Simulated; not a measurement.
# Effective band structure of NbGa3, part 2 of 2

Wanted: the spectral function A(k,E) of NbGa3 along the parent's path.

DFT, LDA, plane-wave PAW, default files, scalar-relativistic.

So far: The starting structure; Effective bands.

## 2. Effective bands (continued)

Shapes are the site's partial DOS without matrix elements, which overweights lines from ligand s bands. The intensity by emission energy less the core level's binding energy, zero at the Fermi level; read off at these points; values in % of the unpolarised maximum:

```csv
emission energy less the core level's binding energy (eV),Nb L-beta2,Ga K-beta valence,"Ga K-beta valence, E along x","Ga K-beta valence, E along y","Ga K-beta valence, E along z",Ga L3-N1
-16.0,2.25,3.96,4.00,4.00,3.88,4.07
-14.0,2.22,4.88,4.93,4.93,4.78,4.72
-12.0,2.67,9.37,9.49,9.49,9.14,18.3
-10.0,6.03,25.1,25.7,25.7,23.9,61.2
-8.0,15.1,39.1,38.5,38.5,40.2,85.8
-6.0,26.4,47.2,46.8,46.8,48.0,99.7
-4.0,49.1,74.3,73.8,73.8,75.2,56.5
-2.5,91.8,99.9,101,101,97.8,38.5
-2.0,99.7,94.9,96.3,96.3,92.1,31.4
0.0,46.6,30.2,32.4,32.4,25.5,6.65
```

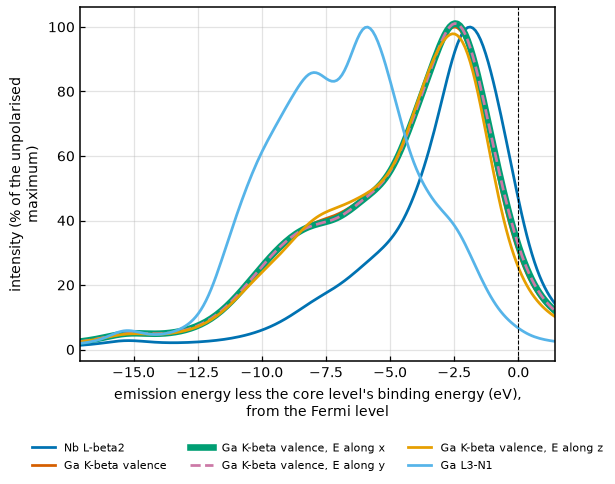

Intensity, plotted against emission energy less the core level's binding energy.

Sums over each group's atoms; left-over states aren't shared out by site. Site centres, by row:

```
group  element  shell  occupied states  centre of occupied part (eV)  centre up to the window's top (eV)
  Nb1       Nb     5s           0.4243                        -7.706                             -0.6292
  Nb1       Nb     4d            4.629                        -2.875                             -0.1466
  Ga2       Ga     4s            1.999                        -7.001                              -2.481
  Ga2       Ga     4p             3.96                        -4.389                              0.0326
  Ga2       Ga     3d            19.96                        -15.16                              -15.13
  Ga4       Ga     4s            1.116                        -6.628                              -2.624
  Ga4       Ga     4p            1.753                        -4.637                              0.2879
  Ga4       Ga     3d            9.978                        -15.27                              -15.24
```

Window up to 7.2 eV. Shell moments, by row:

```csv
element,shell,occupied states an atom,centre of occupied part (eV),rms width of occupied part (eV),centre up to the window's top (eV),rms width up to the window's top (eV)
Nb,5s,0.4243,-7.706,3.317,-0.6292,6.413
Nb,5p*,0.1798,-5.078,3.514,3.41,4.032
Nb,4d,4.629,-2.875,2.399,-0.1466,3.367
Ga,4s,1.038,-6.867,2.688,-2.529,5.503
Ga,4p,1.904,-4.465,2.977,0.121,5.008
Ga,3d,9.98,-15.2,0.7111,-15.17,1.018
```

The spectra weight each projected shell by its atomic cross section (Dirac–Hartree–Slater) and angular factor, for unpolarised light with the analyser at 45° from the beam. Broadening, on top of any smearing of the DOS itself: a Gaussian of 0.6 eV and a Lorentzian of 0.05 eV plus 0.03 times the binding energy (full widths), Fermi edge at 300 K. Curves are cut 10 eV under the photon energy, above any shell that the free atom's threshold puts out of reach, or at the lower edge of the window: 11.2 eV at 21.2 eV, 17.1 eV at 100 eV, 17.1 eV at 1486.7 eV and 17.1 eV at 9251.7 eV. A star in tables and legends marks shells that hold the states left over by the projection (0.1 % of the filled ones), a stand-in for orbitals that the files don't project on. Dipole terms alone, which is rough above 3 keV; no background, satellites or final-state effects.

Share of each shell in the spectrum's area (%), by photon energy:

```csv
shell,21.2 eV,100 eV,1486.7 eV,9251.7 eV
Nb 5s,0.0,0.0,0.1,2.2
Nb 4d,93.4,0.5,5.9,6.2
Ga 4s,0.1,0.4,3.1,37.1
Ga 4p,6.4,0.2,2.3,8.5
Ga 3d,0.0,98.9,88.6,45.8
```

Cross sections used, in Mb an electron:

| shell | 21.2 eV | 100 eV | 1486.7 eV | 9251.7 eV |
| --- | --- | --- | --- | --- |
| Nb 5s | 0.024 | 0.014 | 2.0e-4 | 5.1e-6 |
| Nb 4d | 5.1 | 0.023 | 6.5e-4 | 1.1e-6 |
| Ga 4s | 0.0091 | 0.038 | 5.8e-4 | 1.2e-5 |
| Ga 4p | 0.35 | 0.0097 | 2.1e-4 | 1.3e-6 |
| Ga 3d | - | 0.81 | 0.0015 | 1.2e-6 |

States with weight above 0.08 nearest the zero at Γ of the zone, within the window kept, -9.0 to 2.9 eV (levels that the program groups as degenerate share a row):

| E (eV) | weight, total |
| --- | --- |
| -2.67 | 0.10 |
| -2.34 | 0.15 |
| 0.37 | 0.26 |
| 1.69 | 0.13 |

States with weight above 0.08 nearest the zero at X of the zone, within the window kept, -9.0 to 2.9 eV (levels that the program groups as degenerate share a row):

| E (eV) | weight, total |
| --- | --- |
| -3.56 | 0.49 |
| -1.73 | 0.65 |
| -0.93 | 0.37 |
| 0.02 | 0.15 |
| 0.06 | 0.48 |
| 0.41 | 0.16 |

States with weight above 0.08 nearest the zero at U of the zone, within the window kept, -9.0 to 2.9 eV (levels that the program groups as degenerate share a row):

| E (eV) | weight, total |
| --- | --- |
| -5.02 | 0.22 |
| -2.64 | 0.60 |
| -2.21 | 0.60 |
| -1.60 | 0.25 |
| -0.89 | 0.14 |
| 0.44 | 0.36 |
| 1.88 | 0.26 |
| 2.03 | 0.39 |
| 2.61 | 0.37 |

States with weight above 0.08 nearest the zero at K of the zone, within the window kept, -9.0 to 2.9 eV (levels that the program groups as degenerate share a row):

```csv
E (eV),"weight, total"
-4.86,0.48
-4.41,0.29
-3.14,0.09
-2.66,0.67
-1.75,0.46
1.39,0.43
1.99,0.16
2.13,0.28
2.63,0.16
2.76,0.36
```

At this lattice the functional leaves a pressure of -5.5 GPa, which narrows the bands against the functional's own equilibrium. At the Fermi level the DOS is 0.68 states/eV a cell, and on the broadened curves Nb 4d holds 82 % of the total there.

## 3. Summary of results

```yaml
least_gap_of_the_main_run_on_its_meshes_and_path: under 0.05 eV or none
weight_of_the_stored_levels_near_the_edges_6_ev_each_way_at_most_held_by_levels_of_under_half_a_state: 77 %, in 7.7 levels a point
strongest_listed_peak_within_13_ev_of_the_zero_at_1486p7_ev: 2.2 eV binding, mostly Nb 4d
strongest_listed_peak_within_13_ev_of_the_zero_at_21p2_ev: 2.2 eV binding, mostly Nb 4d
nb_4d_centre_of_the_filled_part: -2.87 eV (4.6 states an atom)
```

**Reading.** In NbGa3, 0 % of the unfolded weight of the stored levels near the edges (6 eV each way at most) lies in levels of weight 0.8 or more, which follow one band of the small cell, and 77 % in levels under 0.5; close or degenerate levels can share a band's weight without a visible splitting, and the cell has no clear gap on its mesh. At 21.2 eV the valence spectrum has its highest listed peak within 10.8 eV at 2.2 eV (Nb 4d). At 1486.7 eV the valence spectrum has its highest listed peaks within 13 eV at 2.2 eV (Nb 4d), 5.9 eV (mixed, Ga 4s leading) and 8.0 eV (mixed, Ga 4s leading), and the deeper Ga 3d line at 15.2 eV is higher still (without the spin–orbit splitting that a measurement shows). The shell named is the one with most of the intensity, cross sections included, not always the one with most states there. In the main run, from 1486.7 eV towards hard X-rays the Ga 4s share grows by 34 points, as its cross section falls more slowly with photon energy than those of the shells it gains on. Semilocal functionals put filled localised shells such as Ga 3d too near the top of the filled states. The small cell is a construct: the lattice that results if the sites told apart by the superstructure are taken as alike. No such crystal need exist. Point labels of the unfolded spectra are those of the small cell's ideal zone; band tables of other cells use their own zones, and a strained cell shifts the points a little. In an ordered cell, fractional weights come from the new period, which folds the small cell's bands onto each other and mixes them.

Cost of the run (SCF, states at listed k-points, bands and DOS, LDA, NbGa3, 4 atoms, k-mesh 12×12×12, cutoff 420 eV, dense mesh 18×18×18): 19 s of wall time on 4 threads of Intel Xeon Platinum 8259CL at 2.50GHz (Skylake/Cascade Lake), shared host.

[Logs are printed without paths, hosts, clocks, repeated set-up lines and the standing remarks that a program may print on its own settings, such as how far it seeks lower states.]

[Hosts, paths, dates, database ids (printed as entryN), source tags and the programs' standing remarks are cut or masked in the printed files.]

[Maps of the electrostatic potential energy from the program leave out the sawtooth potential of an applied field or a dipole correction, so their vacuum need not be flat; work functions include it.]
